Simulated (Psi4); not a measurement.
**B3LYP/6-31G(d) (spherical functions) run of HBr (hydrogen bromide)**

Aim: the vertical ionisation energy of HBr (hydrogen bromide) at B3LYP/6-31G* (spherical functions), from 2 runs. 

The results are computed with Psi4 1.11.

**Experimental background.**

From NIST CCCBDB, for the gas: dipole moment 0.83 D.

The results are compared with them further down.

## (1) Starting point

HBr has 2 atoms, charge 0, and is taken as a singlet. As SMILES, `Br`. Geometry: relaxed at PBE0-D4/def2-TZVP.

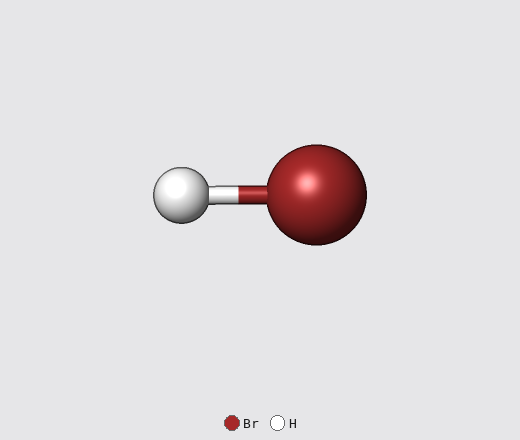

The structure, seen from a chosen angle (bromine red, hydrogen white).

## (2) Energy and forces at B3LYP/6-31G(d) (spherical functions)

brh.inp reads:

```
memory 2200 MB

molecule {
  0 1
  Br
  H 1 r2

  r2 = 1.420474
  symmetry c1
  no_reorient
  no_com
}

set basis 6-31G*
set reference rks
set puream true
set e_convergence 1e-09
set d_convergence 1e-08
set scf_type pk
set dft_radial_points 99
set dft_spherical_points 590

energy_value, wavefunction = gradient("b3lyp", return_wfn=True)
oeprop(wavefunction, "LOWDIN_CHARGES", "QUADRUPOLE", "DIPOLE")
```

Started as:

```sh
psi4 -i brh.inp -o brh.out -n 1
```

brh.out:

```text
[...]
  Running in c1 symmetry.
[...]
  Nuclear repulsion =   13.038747892217669
[...]
  Multiplicity = 1
[...]
  Nalpha       = 18
  Nbeta        = 18
[...]
    Number of basis functions: 34
[...]
   @RKS iter   1: -2574.16997958713910   -1.20701e+00   4.26506e-02 DIIS/ADIIS
[...]
   @RKS iter   8: -2574.47314075325767   -1.86446e-11   5.27248e-09 DIIS
[...]
    Orbital Energies [Eh]
    ---------------------
    Doubly Occupied:
       1A   -482.829731     2A    -62.525867     3A    -56.345141
       4A    -56.341482     5A    -56.341482     6A     -8.723198
       7A     -6.553719     8A     -6.539983     9A     -6.539983
      10A     -2.647892    11A     -2.643493    12A     -2.643493
      13A     -2.632783    14A     -2.632783    15A     -0.801715
      16A     -0.452134    17A     -0.308033    18A     -0.308033
[...]
  @RKS Final Energy: -2574.47314075325767
   => Energetics <=
    Nuclear Repulsion Energy =             13.0387478922176694
    One-Electron Energy =               -3607.7006371234829203
    Two-Electron Energy =                1093.8960413647180303
    DFT Exchange-Correlation Energy =     -73.7072928867104196
    Empirical Dispersion Energy =           0.0000000000000000
    VV10 Nonlocal Energy =                  0.0000000000000000
    Total Energy =                      -2574.4731407532576668
[...]
  -Total Gradient:
     Atom            X                  Y                   Z
    ------   -----------------  -----------------  -----------------
       1       -0.000000000000    -0.000000000001     0.007497637020
       2        0.000000000000     0.000000000000    -0.007497586509
[...]
 Multipole Moments:
 ------------------------------------------------------------------------------------
     Multipole            Electronic (a.u.)      Nuclear  (a.u.)        Total (a.u.)
 ------------------------------------------------------------------------------------
 L = 1.  Multiply by 2.5417464519 to convert [e a0] to [Debye]
 Dipole X            :          0.0000000            0.0000000            0.0000000
 Dipole Y            :          0.0000000            0.0000000            0.0000000
 Dipole Z            :         -1.0326693            1.4657920            0.4331227
 Magnitude           :                                                    0.4331227
 L = 2.  Multiply by 1.3450342976 to convert [e a0^2] to [Debye ang]
 Quadrupole XX       :        -14.7853583            0.0000000          -14.7853583
 Quadrupole XY       :          0.0000000            0.0000000            0.0000000
[...]
```

Run time: 4.2 s. Hardware: 1 thread of Intel Xeon at 2.70GHz, shared host; peak memory 0.3 GiB.

## (3) The doublet cation at the same level

job.json reads:

```json
{
 "schema_name": "qcschema_input",
 "schema_version": 1,
 "molecule": {
  "schema_name": "qcschema_molecule",
  "schema_version": 2,
  "symbols": ["Br", "H"],
  "geometry": [-1.13992059, 0.41188471, -0.57646095, 1.13992059, -0.41188471, 0.57646095],
  "molecular_charge": 1,
  "molecular_multiplicity": 2,
  "fix_symmetry": "c1",
  "fix_com": true,
  "fix_orientation": true
 },
 "driver": "gradient",
 "model": {
  "method": "b3lyp",
  "basis": "6-31G*"
 },
 "keywords": {
  "reference": "uks",
  "puream": true,
  "e_convergence": 1e-09,
  "d_convergence": 1e-08,
  "scf_type": "pk",
  "dft_radial_points": 99,
  "dft_spherical_points": 590,
  "maxiter": 100
 }
}
```

Started as:

```sh
psi4 --qcschema job.json -n 1 --memory 2200MB
```

stdout:

```text
[...]
  Running in c1 symmetry.
[...]
  Nuclear repulsion =   13.038750043586015
[...]
  Multiplicity = 2
[...]
  Nalpha       = 18
  Nbeta        = 17
[...]
    Number of basis functions: 34
[...]
   @UKS iter   1: -2573.83838299030276   -8.75412e-01   3.97029e-02 ADIIS/DIIS
[...]
   @UKS iter  10: -2574.04011516053288   -1.36424e-12   2.18199e-09 DIIS
[...]
   @S^2 Observed:                7.520012646E-01
[...]
    Orbital Energies [Eh]
    ---------------------
    Alpha Occupied:
       1A   -483.229283     2A    -62.922506     3A    -56.744510
       4A    -56.739968     5A    -56.736099     6A     -9.119932
       7A     -6.952959     8A     -6.942885     9A     -6.928546
      10A     -3.047313    11A     -3.046086    12A     -3.034910
      13A     -3.028113    14A     -3.026248    15A     -1.180738
      16A     -0.790272    17A     -0.703716    18A     -0.651713
    Alpha Virtual:
      19A     -0.303786    20A     -0.058398    21A      0.015655
      22A      0.025360    23A      0.047211    24A      0.181913
      25A      0.214600    26A      0.214796    27A      0.219767
[...]
  @UKS Final Energy: -2574.04011516053288
   => Energetics <=
    Nuclear Repulsion Energy =             13.0387500435860151
    One-Electron Energy =               -3593.8184946559131276
    Two-Electron Energy =                1080.1911201588393396
    DFT Exchange-Correlation Energy =     -73.4514907070446696
    Empirical Dispersion Energy =           0.0000000000000000
    VV10 Nonlocal Energy =                  0.0000000000000000
    Total Energy =                      -2574.0401151605324230
[...]
 Multipole Moments:
 ------------------------------------------------------------------------------------
     Multipole            Electronic (a.u.)      Nuclear  (a.u.)        Total (a.u.)
 ------------------------------------------------------------------------------------
 L = 1.  Multiply by 2.5417464519 to convert [e a0] to [Debye]
 Dipole X            :         38.1846928          -38.7573001           -0.5726072
 Dipole Y            :        -13.7971814           14.0040801            0.2068988
 Dipole Z            :         19.3101033          -19.5996723           -0.2895690
 Magnitude           :                                                    0.6741931
[...]
  -Total Gradient:
     Atom            X                  Y                   Z
    ------   -----------------  -----------------  -----------------
       1        0.017939668622    -0.006482096469     0.009072139349
       2       -0.017939624215     0.006482080403    -0.009072116872
[...]
```

The result, in JSON:

```text
{
 "driver": "gradient",
 "model": {
  "method": "b3lyp",
  "basis": "6-31G*"
 },
 "success": true,
 "return_result": [0.017939668622407673, -0.006482096469295678, 0.009072139348530406, -0.017939624215004918, 0.006482080402810959, -0.009072116872284722],
 "properties": {
  "calcinfo_nbasis": 34,
  "calcinfo_nmo": 34,
  "calcinfo_nalpha": 18,
  "calcinfo_nbeta": 17,
  "calcinfo_natom": 2,
  "nuclear_repulsion_energy": 13.038750043586015,
  "return_energy": -2574.040115160533,
  "return_gradient": [0.017939668622407673, -0.006482096469295678, 0.009072139348530406, -0.017939624215004918, 0.006482080402810959, -0.009072116872284722],
  "scf_one_electron_energy": -3593.818494655913,
  "scf_two_electron_energy": 1080.1911201588393,
  "scf_xc_energy": -73.45149070704467,
  "scf_dipole_moment": [-0.5726072353471423, 0.20689876746227753, -0.2895690399482902],
  "scf_total_energy": -2574.040115160533,
  "scf_total_gradient": [0.017939668622407673, -0.006482096469295678, 0.009072139348530406, -0.017939624215004918, 0.006482080402810959, -0.009072116872284722],
  "scf_iterations": 10
 }
}
```

Wall time 5.7 s (1 thread of Intel Xeon at 2.70GHz, shared host); peak memory 0.3 GiB.

## (4) Outcome

At B3LYP/6-31G* (spherical functions):

| quantity | value |
| --- | --- |
| singlet HBr: total energy | -2574.47314 Eh |
| singlet HBr: dipole moment | 1.10 D |
| singlet HBr: HOMO energy | -8.38 eV |
| singlet HBr: LUMO energy | -0.14 eV |
| singlet HBr: HOMO–LUMO gap | 8.24 eV |
| singlet HBr: largest force on an atom | 0.386 eV/Å |
| doublet cation: total energy | -2574.04012 Eh |
| doublet cation: HOMO energy (highest over α and β) | -17.31 eV |
| doublet cation: LUMO energy (lowest over α and β) | -15.20 eV |
| doublet cation: ⟨S²⟩ | 0.752 |
| doublet cation: largest force on an atom | 1.086 eV/Å |
| vertical ionisation energy (to the doublet cation) | 11.783 eV |

What this shows: Removing an electron at fixed nuclei costs 11.78 eV (272 kcal/mol). The largest force (singlet HBr) is 0.39 eV/Å: the shape isn't a stationary point for this species at this level. The negative HOMO energy of the first species, 8.38 eV, lies 3.40 eV below that difference. At B3LYP/6-31G*: Experiment gives 0.83 D for the dipole moment (NIST CCCBDB), so the computed value is 0.27 D (33 %) too high.
